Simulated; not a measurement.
# Free carriers and the phonons of PbSe (Clausthalite, Fm-3m), part 2 of 2

Aim: how far do free carriers move the optical modes of PbSe (Clausthalite, Fm-3m)?

DFT LDA, scalar-relativistic, plane waves, PAW; PAW set soft_1.

So far. Step 3 (Tight relaxation): The forces vanish by symmetry and the pressure is 0.000 GPa, within the tolerances set. The cell now holds 27.57 Å³/atom. Step 4 (Ground state of a member: no carriers): The forces vanish by symmetry. The relaxed cell has a = 6.042 Å (conventional setting).

**5. Zone-centre modes of the member: no carriers**

The force constants come from the linear response of the density to a displacement.

The zone-centre modes follow for no carriers.

input.yaml

```yaml
crystal:
  lattice:
    - [0.0, 3.0209637457, 3.0209637457]
    - [3.0209637457, 0.0, 3.0209637457]
    - [3.0209637457, 3.0209637457, 0.0]
  atoms:
    - { symbol: Se, position: [0.5, 0.5, 0.5] }
    - { symbol: Pb, position: [0.0, 0.0, 0.0] }
kpoints:
  mp_grid: { grid: [30, 30, 30] }
hamiltonian:
  xc: lda
  pseudopotentials: { kind: paw, paw: { folder: soft_1 }, xc_functional: pbe }
scf:
  occupations: { method: fermi_dirac, width: 0.03 }
output:
  eigenvalues: true
phonons:
  method: dfpt
```

Run with:

```bash
> dft run input.yaml --threads 4 --pin off --max-ram 16384MiB --backend cpu --events-out ev --progress --plain --runs-dir out
```

Numbers of over 12 decimals in the logs are rounded to 6 here.

Log:

```text
[...]
Crystal: 2 atoms, lattice volume = 55.140 Å³
Basis set: ecut = 420 eV, 1067 PW (Γ), exchange–correlation on 60×60×60 points (8 copies of the dense FFT grid, shifted against one another)
Bands: 19, of which v1, the nominal top of the filled ones, is band 15 counted from 1 (14 counted from 0)
Symmetry: 48 space group operations
k-points: 1992 of 27000 (irreducible under 8 space group operations, time reversal used)
[...]
SCF iter   1: F=—  HF=-16988.548505 eV  |F-HF|=—  |Δ(HF+E_count)|=         —  Δρ=2.02e-2  dr2=3.40e-1  ethr=3.10e-3  ⟨swp⟩=6.8  Hψ=192304  notcnv=0
[...]
SCF iter   9: F=-16988.451621 eV  HF=-16988.451621 eV  |F-HF|=3.64e-12  |Δ(HF+E_count)|=  1.46e-11  Δρ=2.92e-8  dr2=1.88e-13  ethr=1.00e-12  ⟨swp⟩=5.3  Hψ=166263  notcnv=0
SCF 1 converged in 9 iterations: F = -16988.451621 eV  dr2 = 1.88e-13
[...]
DFPT response loops at Γ: preconditioner auto → Kerker (q_TF=auto, 2.465 Å⁻¹) (partly filled bands, converged f_vac=0.016); β = 1.00, the filter's whole step (`scf.mixing.beta` (0.50) is not read by the response loops under this deck's `scf.mixing.preconditioner`; to damp them name `kerker` or `kerker_dos`, under which they read `scf.mixing.beta`, and type it under 1.00, their step now; both keys bind the ground state too); Broyden in place of MSR1
SCF converged after 9 iterations
Free energy (F): -16988.451621 eV
[...]
Internal energy: -16988.451604 eV  (E = F + TS)
E sigma→0 (E₀):  -16988.451613 eV
Entropy (-TS):   -0.000017 eV (-0.009 meV/atom)
Fermi energy:    9.294154 eV
[...]
--- Band table (eV; the first three rows and the last of 1992) ---
  k-point 0: bands = [... 11 lower, 2.8684, 7.2207, 7.2207, 7.2207, 13.9441, 13.9441, 13.9441, 15.6829]
  k-point 1: bands = [... 11 lower, 2.8342, 7.2239, 7.2239, 7.2455, 13.8299, 13.8804, 13.8804, 15.6535]
  k-point 2: bands = [... 11 lower, 2.7348, 7.2335, 7.2335, 7.3168, 13.5359, 13.7056, 13.7056, 15.5821]
  k-point 1991: bands = [... 11 lower, 0.9820, 4.6259, 4.8129, 8.3531, 11.0706, 14.0220, 14.2794, 16.7287]
--- Phonons (Γ-DFPT): 2 representative perturbations + reference, on 1992 of 27000 k-points (Σ response iterations 7) ---
  k mesh reduced under 8 symmetry operations, with k and −k counted as one. Each operation leaves every solved perturbation unchanged. A smaller set is not used because it would not reduce the number of displacements times k-points to solve
  ASR residual: 3.329e-5 → 0.000e0 eV/Å²; symmetrization residual: 2.142e-5 eV/Å²
  ASR residual per site (eV/Å²): 3.33e-5 5.70e-6
  Γ frequencies (cm⁻¹): 0.00 0.00 0.00 54.79 54.79 54.79
  non-analytic LO–TO correction: not included (Born effective charges unavailable; polar crystals: no LO–TO splitting at Γ)
```

Wall time 2.7 min (4 threads of Arm Neoverse V1, shared host); peak memory 5.3 GiB; 10 min of CPU time.

This step gave:

| Item | Value |
| --- | --- |
| sum-rule residual before enforcement | 3.33e-5 eV/Å² |
| point group | m-3m |
| highest optical mode at the zone centre (no LO-TO term) | 54.79 cm⁻¹ |
| lowest optical zone-centre mode | 54.79 cm⁻¹ |

Without the LO-TO term. Patterns of degenerate modes are one choice out of their space. The modes at Γ (shares of kinetic energy by element, %):

```csv
mode,frequency (cm⁻¹),symmetry,Se %,Pb %
1,0.0,acoustic,28,72
2,0.0,acoustic,28,72
3,0.0,acoustic,28,72
4,54.8,T1u,72,28
5,54.8,T1u,72,28
6,54.8,T1u,72,28
```

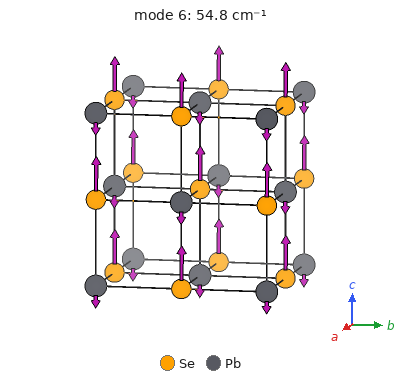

Displacement patterns of mode 6 at Γ; arrows are exaggerated. Some periodic images of atoms are drawn too.

The optical mode without the LO-TO term lies at 54.8 cm⁻¹.

**6. Ground state of a member: 15 × 10²⁰ holes per cm³**

The cell of the neutral crystal is kept with 15 × 10²⁰ holes per cm³, balanced by a uniform background. The bands are sampled on 30×30×30 points with Fermi-Dirac filling of 0.03 eV.

Changes to input.yaml since step 5:

```diff
@@ -8,2 +8,3 @@
     - { symbol: Pb, position: [0.0, 0.0, 0.0] }
+total_charge: 0.08271
 kpoints:
@@ -16,4 +17,4 @@
 output:
+  forces: true
+  stress: true
   eigenvalues: true
-phonons:
-  method: dfpt
```

Log:

```text
[...]
Crystal: 2 atoms, lattice volume = 55.140 Å³
Basis set: ecut = 420 eV, 1067 PW (Γ)
Bands: 19, of which v1, the nominal top of the filled ones, is band 15 counted from 1 (14 counted from 0)
Symmetry: 48 space group operations
[...]
k-points: 752 of 27000
[...]
--- Band table (eV; the first three rows and the last of 752) ---
  k-point 0: bands = [... 11 lower, 2.8615, 7.2107, 7.2107, 7.2107, 13.9580, 13.9580, 13.9580, 15.7107]
  k-point 1: bands = [... 11 lower, 2.8274, 7.2139, 7.2139, 7.2356, 13.8443, 13.8944, 13.8944, 15.6828]
  k-point 2: bands = [... 11 lower, 2.7284, 7.2236, 7.2236, 7.3071, 13.5517, 13.7198, 13.7198, 15.6141]
  k-point 751: bands = [... 11 lower, 0.9895, 4.6344, 4.8204, 8.3409, 11.0874, 14.0344, 14.2877, 16.7483]
[key lines of the parts left out:]
SCF converged after 8 iterations
Free energy (F): -16989.184023 eV
Fermi energy:    8.740162 eV
P = ⅓ Tr σ = -0.4151 GPa (-4.151 kbar)
```

Wall time 11 s (4 threads); peak memory 0.83 GiB.

The forces vanish by symmetry.

**7. Zone-centre modes of the member: 15 × 10²⁰ holes per cm³**

The zone-centre modes follow for 15 × 10²⁰ holes per cm³.

Changes to input.yaml since step 6:

```diff
@@ -17,4 +17,4 @@
 output:
-  forces: true
-  stress: true
   eigenvalues: true
+phonons:
+  method: dfpt
```

Log:

```text
[...]
Crystal: 2 atoms, lattice volume = 55.140 Å³
Basis set: ecut = 420 eV, 1067 PW (Γ), exchange–correlation on 60×60×60 points (8 copies of the dense FFT grid, shifted against one another)
Bands: 19, of which v1, the nominal top of the filled ones, is band 15 counted from 1 (14 counted from 0)
Symmetry: 48 space group operations
k-points: 1992 of 27000 (irreducible under 8 space group operations, time reversal used)
[...]
k-point 1: bands = [... 11 lower, 2.8274, 7.2140, 7.2140, 7.2357, 13.8444, 13.8944, 13.8944, 15.6828]
  k-point 2: bands = [... 11 lower, 2.7284, 7.2236, 7.2236, 7.3071, 13.5517, 13.7198, 13.7198, 15.6141]
  k-point 1991: bands = [... 11 lower, 0.9895, 4.6345, 4.8204, 8.3409, 11.0874, 14.0344, 14.2877, 16.7483]
[...]
ASR residual: 2.673e-5 → 0.000e0 eV/Å²; symmetrization residual: 1.946e-5 eV/Å²
  ASR residual per site (eV/Å²): 8.75e-6 2.67e-5
  Γ frequencies (cm⁻¹): 0.00 0.00 0.00 62.19 62.19 62.19
[...]
[key lines of the parts left out:]
SCF converged after 11 iterations
Free energy (F): -16989.184024 eV
Fermi energy:    8.740214 eV
```

It took 2.8 min on 4 threads; peak memory 5.3 GiB.

This step gave:

| Quantity | Value |
| --- | --- |
| sum-rule residual before enforcement | 2.67e-5 eV/Å² |
| highest optical mode at the zone centre (no LO-TO term) | 62.19 cm⁻¹ |
| lowest optical zone-centre mode | 62.19 cm⁻¹ |

Without the LO-TO term. Patterns of degenerate modes are one choice out of their space. Modes at Γ, with each element's share of the kinetic energy:

```csv
mode,frequency (cm⁻¹),symmetry,Se %,Pb %
1,0.0,acoustic,28,72
2,0.0,acoustic,28,72
3,0.0,acoustic,28,72
4,62.2,T1u,72,28
5,62.2,T1u,72,28
6,62.2,T1u,72,28
```

The optical mode without the LO-TO term lies at 62.2 cm⁻¹.

Between step 5 and this run (carriers -15 × 10²⁰ cm⁻³) the value for the highest optical mode at the zone centre (no LO-TO term) moves from 54.8 cm⁻¹ to 62.2 cm⁻¹ (+14 %).

**8. A check on a coarser mesh: 2 × 10²⁰ holes per cm³**

To see what the mesh is worth, the run for 2 × 10²⁰ holes per cm³ is repeated on 24×24×24 points.

Changes to input.yaml since step 7:

```diff
@@ -8,5 +8,5 @@
     - { symbol: Pb, position: [0.0, 0.0, 0.0] }
-total_charge: 0.08271
+total_charge: 0.011028
 kpoints:
-  mp_grid: { grid: [30, 30, 30] }
+  mp_grid: { grid: [24, 24, 24] }
 hamiltonian:
```

Log:

```text
[...]
Crystal: 2 atoms, lattice volume = 55.140 Å³
Basis set: ecut = 420 eV, 1067 PW (Γ), exchange–correlation on 60×60×60 points (8 copies of the dense FFT grid, shifted against one another)
Bands: 19, of which v1, the nominal top of the filled ones, is band 15 counted from 1 (14 counted from 0)
Symmetry: 48 space group operations
k-points: 1063 of 13824 (irreducible under 8 space group operations, time reversal used)
[...]
k-point 1: bands = [... 11 lower, 2.8143, 7.2250, 7.2250, 7.2585, 13.7716, 13.8476, 13.8476, 15.6424]
  k-point 2: bands = [... 11 lower, 2.6624, 7.2400, 7.2400, 7.3667, 13.3511, 13.5890, 13.5890, 15.5462]
  k-point 1062: bands = [... 11 lower, 0.9765, 4.7195, 4.7195, 8.4054, 11.0102, 14.1534, 14.1534, 16.9967]
[...]
ASR residual: 8.675e-6 → 0.000e0 eV/Å²; symmetrization residual: 1.216e-5 eV/Å²
  ASR residual per site (eV/Å²): 4.96e-6 8.67e-6
  Γ frequencies (cm⁻¹): 0.00 0.00 0.00 58.17 58.17 58.17
[...]
[key lines of the parts left out:]
SCF converged after 9 iterations
Free energy (F): -16988.551604 eV
Fermi energy:    8.978536 eV
```

It took 86 s on 4 threads; peak memory 3 GiB.

Numbers from this step:

| Quantity | Value |
| --- | --- |
| sum-rule residual before enforcement | 8.67e-6 eV/Å² |
| highest optical mode at the zone centre (no LO-TO term) | 58.17 cm⁻¹ |
| lowest optical zone-centre mode | 58.17 cm⁻¹ |

The highest mode comes at 58.2 cm⁻¹, against 58.1 cm⁻¹ on 30×30×30 points.

**9. A check on a coarser mesh: 10 × 10²⁰ holes per cm³**

To see what the mesh is worth, the run for 10 × 10²⁰ holes per cm³ is repeated on 24×24×24 points.

Changes to input.yaml since step 8:

```diff
@@ -8,3 +8,3 @@
     - { symbol: Pb, position: [0.0, 0.0, 0.0] }
-total_charge: 0.011028
+total_charge: 0.05514
 kpoints:
```

Log:

```text
[...]
Crystal: 2 atoms, lattice volume = 55.140 Å³
Basis set: ecut = 420 eV, 1067 PW (Γ), exchange–correlation on 60×60×60 points (8 copies of the dense FFT grid, shifted against one another)
Bands: 19, of which v1, the nominal top of the filled ones, is band 15 counted from 1 (14 counted from 0)
Symmetry: 48 space group operations
k-points: 1063 of 13824 (irreducible under 8 space group operations, time reversal used)
[...]
k-point 1: bands = [... 11 lower, 2.8107, 7.2198, 7.2198, 7.2533, 13.7794, 13.8551, 13.8551, 15.6584]
  k-point 2: bands = [... 11 lower, 2.6591, 7.2348, 7.2348, 7.3617, 13.3599, 13.5966, 13.5966, 15.5639]
  k-point 1062: bands = [... 11 lower, 0.9804, 4.7238, 4.7238, 8.3986, 11.0195, 14.1589, 14.1589, 17.0078]
[...]
ASR residual: 2.155e-5 → 0.000e0 eV/Å²; symmetrization residual: 1.287e-5 eV/Å²
  ASR residual per site (eV/Å²): 2.16e-5 6.54e-6
  Γ frequencies (cm⁻¹): 0.00 0.00 0.00 61.18 61.18 61.18
[...]
[key lines of the parts left out:]
SCF converged after 11 iterations
Free energy (F): -16988.942356 eV
Fermi energy:    8.793884 eV
```

Elapsed: 90 s, on 4 threads; peak memory 3 GiB.

This step gave:

- sum-rule residual before enforcement: 2.16e-5 eV/Å²
- highest optical mode at the zone centre (no LO-TO term): 61.18 cm⁻¹
- lowest optical zone-centre mode: 61.18 cm⁻¹

The highest mode comes at 61.2 cm⁻¹, against 61.2 cm⁻¹ on 30×30×30 points.

**10. All members side by side**

The members are set side by side, also those not shown above.

Electrons count positive and holes negative; without the LO-TO term; modes are tracked from the neutral crystal by their patterns, and those within 0.3 cm⁻¹ of each other stand once; the cell of the neutral crystal is kept and the atoms are relaxed where symmetry leaves them free; all runs use 30×30×30 k points and Fermi-Dirac smearing of 0.03 eV. Optical modes along the series:

```csv
carriers (10²⁰ cm⁻³),mode 4 T1u (cm⁻¹)
-15,62.19
-10,61.21
-6,60.08
-4,59.25
-2,58.12
-1,57.19
0,54.79
```

**11. Outcome**

```yaml
members: 7
mode: mode 4 T1u
its_frequency_without_carriers: 54.79 cm⁻¹
its_frequency_at_minus_15_x_1e20_cm_minus3: 62.19 cm⁻¹
```

At 15 × 10²⁰ holes per cm³ the optical mode has moved by +7.40 cm⁻¹ from 54.79 cm⁻¹. At 2 and 10 × 10²⁰ cm⁻³ the coarser mesh moves the optical modes by up to 0.05 cm⁻¹, a measure of the error left by the mesh there. The response is adiabatic: the carriers follow the ions at once. Where they cannot, as for a zone-centre mode faster than their scattering, measured shifts differ, and line shapes are not given here. The background stands for dopants without their size, scattering or local bonds, and the cell is that of the neutral crystal, although carriers also change the volume at rest, which would shift the modes as well. With a gap of only 0.06 eV at this level, the filling puts some electrons and holes into the neutral crystal too. In a polar crystal the carriers also screen the field of the longitudinal modes, often the largest effect; only modes without that field are treated here. These are harmonic frequencies of a static lattice, with warm electrons: anharmonic shifts, linewidths and thermal expansion are left out. Spin-orbit coupling is left out, which can matter for the heavy elements here. The PAW files were made for PBE; the program adapts parts of them to the functional of the run, but their partial waves stay those of PBE, an approximation that was not tested in this session. Only the zone centre was solved, so an instability at another wavevector cannot show here.

[Logs are printed without paths, hosts, clocks, repeated set-up lines and the standing remarks that a program may print on its own settings, such as how far it seeks lower states.]

[Hosts, paths, dates, database ids (printed as entryN), source tags and the programs' standing remarks are cut or masked in the printed files.]
